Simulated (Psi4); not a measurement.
# PN (phosphorus nitride): wB97X-V/aug-cc-pVTZ

Aim: the vertical singlet–triplet gap of PN (phosphorus nitride) at wB97X-V/aug-cc-pVTZ, from 2 runs. 

Program for the calculation: Psi4 1.11.

8 further runs of the same task are left out: 8 that didn't finish.

**The experiment to reproduce.**

From NIST CCCBDB, for the gas: dipole moment 2.75 D.

The results are compared with them further down.

## 1. The molecule

PN has 2 atoms, charge 0, and is taken as a singlet. As SMILES, `N#P`. The bond length is the measured one.

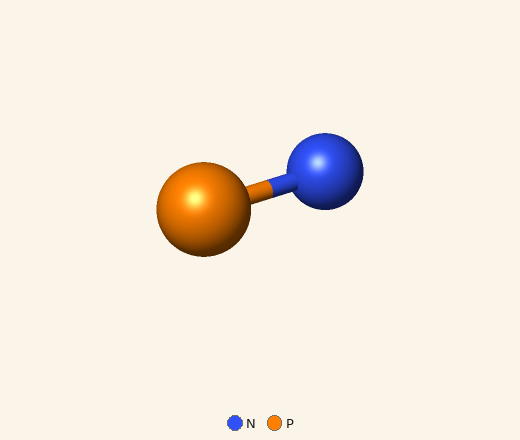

The structure, seen from a chosen angle (nitrogen blue, phosphorus orange).

## 2. The energy at wB97X-V/aug-cc-pVTZ

Input file np.in:

```
memory 1600 MB

molecule molecule1 {
  N      0.000000     0.000000     0.000000
  P      0.000000     0.000000     1.490866
  symmetry c1
}

set {
  basis aug-cc-pVTZ
  reference rks
  puream true
  e_convergence 1e-09
  d_convergence 1e-08
  scf_type pk
  dft_radial_points 99
  dft_spherical_points 590
}

energy('wb97x-v')
```

Started as:

```sh
$ psi4 -i np.in -o np.out -n 1
```

np.out:

```text
[...]
  Running in c1 symmetry.
[...]
  Nuclear repulsion =   37.269350243650337
[...]
  Multiplicity = 1
[...]
  Nalpha       = 11
  Nbeta        = 11
[...]
    Number of basis functions: 96
[...]
   @RKS iter   1:  -395.79313140102886   -5.06722e-01   7.34002e-03 DIIS/ADIIS
[...]
   @RKS iter  11:  -396.01921276053838   -3.97904e-12   1.48688e-09 DIIS
[...]
    Orbital Energies [Eh]
    ---------------------
    Doubly Occupied:
       1A    -77.144067     2A    -14.452114     3A     -6.710085
       4A     -4.864205     5A     -4.864205     6A     -4.858574
       7A     -0.983214     8A     -0.609679     9A     -0.437245
      10A     -0.437245    11A     -0.434467
[...]
  @RKS Final Energy:  -396.01921276053838
   => Energetics <=
    Nuclear Repulsion Energy =             37.2693502436503366
    One-Electron Energy =                -619.8469453150778463
    Two-Electron Energy =                 208.7401601779853308
    DFT Exchange-Correlation Energy =     -22.2740502938717135
    Empirical Dispersion Energy =           0.0000000000000000
    VV10 Nonlocal Energy =                  0.0922724267755084
    Total Energy =                       -396.0192127605383803
[...]
 Multipole Moments:
 ------------------------------------------------------------------------------------
     Multipole            Electronic (a.u.)      Nuclear  (a.u.)        Total (a.u.)
 ------------------------------------------------------------------------------------
 L = 1.  Multiply by 2.5417464519 to convert [e a0] to [Debye]
 Dipole X            :          0.0000000            0.0000000            0.0000000
 Dipole Y            :         -0.0000000            0.0000000           -0.0000000
 Dipole Z            :          1.5825895           -0.4240837            1.1585058
 Magnitude           :                                                    1.1585058
[...]
```

Wall time 14 s (1 thread of Intel Xeon 6975P-C (Granite Rapids), shared host); peak memory 0.95 GiB.

## 3. The triplet, same level

Input file input.inp:

```
memory 1600 MB

molecule {
  0 3
  N      0.000000     0.000000     0.000000
  P      0.000000     0.000000     1.490866
  symmetry c1
  no_reorient
  no_com
}

set basis aug-cc-pVTZ
set reference uks
set puream true
set e_convergence 1e-09
set d_convergence 1e-08
set scf_type pk
set dft_radial_points 99
set dft_spherical_points 590
set maxiter 100

energy_value = energy('wb97x-v')
```

Started as:

```sh
$ psi4 -i input.inp -o input.out -n 1
```

input.out:

```text
[...]
  Running in c1 symmetry.
[...]
  Nuclear repulsion =   37.269350243650337
[...]
  Multiplicity = 3
[...]
  Nalpha       = 12
  Nbeta        = 10
[...]
    Number of basis functions: 96
[...]
   @UKS iter   1:  -395.64527247912628   -3.58863e-01   6.93265e-03 DIIS/ADIIS
[...]
   @UKS iter  16:  -395.87106647518266   -8.41283e-12   2.75293e-09 DIIS
[...]
   @S^2 Observed:                2.022998431E+00
[...]
    Orbital Energies [Eh]
    ---------------------
    Alpha Occupied:
       1A    -77.161299     2A    -14.485390     3A     -6.721468
       4A     -4.878276     5A     -4.875718     6A     -4.871801
       7A     -1.029977     8A     -0.662022     9A     -0.506999
      10A     -0.492356    11A     -0.470613    12A     -0.274539
    Alpha Virtual:
      13A     -0.022549    14A      0.055730    15A      0.067723
      16A      0.081850    17A      0.083530    18A      0.128142
      19A      0.154231    20A      0.155097    21A      0.164049
      22A      0.186625    23A      0.186797    24A      0.262073
      25A      0.272554    26A      0.276638    27A      0.343486
[...]
  @UKS Final Energy:  -395.87106647518266
   => Energetics <=
    Nuclear Repulsion Energy =             37.2693502436503366
    One-Electron Energy =                -619.3684893511003793
    Two-Electron Energy =                 208.4159138426776394
    DFT Exchange-Correlation Energy =     -22.2801080640254376
    Empirical Dispersion Energy =           0.0000000000000000
    VV10 Nonlocal Energy =                  0.0922668536151534
    Total Energy =                       -395.8710664751826585
[...]
 Multipole Moments:
 ------------------------------------------------------------------------------------
     Multipole            Electronic (a.u.)      Nuclear  (a.u.)        Total (a.u.)
 ------------------------------------------------------------------------------------
 L = 1.  Multiply by 2.5417464519 to convert [e a0] to [Debye]
 Dipole X            :         -0.0000000            0.0000000           -0.0000000
 Dipole Y            :          0.0000000            0.0000000            0.0000000
 Dipole Z            :        -41.8118547           42.2599264            0.4480717
 Magnitude           :                                                    0.4480717
[...]
```

Run time: 22 s. Hardware: 1 thread of Intel Xeon 6975P-C (Granite Rapids), shared host; peak memory 0.95 GiB.

## 4. What came out

Level: wB97X-V/aug-cc-pVTZ.

```
                                        quantity          value
                           singlet: total energy  -396.01921 Eh
                          singlet: dipole moment         2.94 D
                            singlet: HOMO energy      -11.82 eV
                            singlet: LUMO energy       -0.25 eV
                          singlet: HOMO–LUMO gap       11.57 eV
                           triplet: total energy  -395.87107 Eh
                          triplet: dipole moment         1.14 D
     triplet: HOMO energy (highest over α and β)       -7.47 eV
      triplet: LUMO energy (lowest over α and β)       -3.94 eV
                                   triplet: ⟨S²⟩          2.023
vertical energy of the triplet above the singlet       4.031 eV
```

In words: At this shape the triplet lies 4.03 eV (93 kcal/mol) above the singlet. At wB97X-V/aug-cc-pVTZ: Experiment gives 2.75 D for the dipole moment (NIST CCCBDB), so the computed value is 0.19 D (7 %) too high.
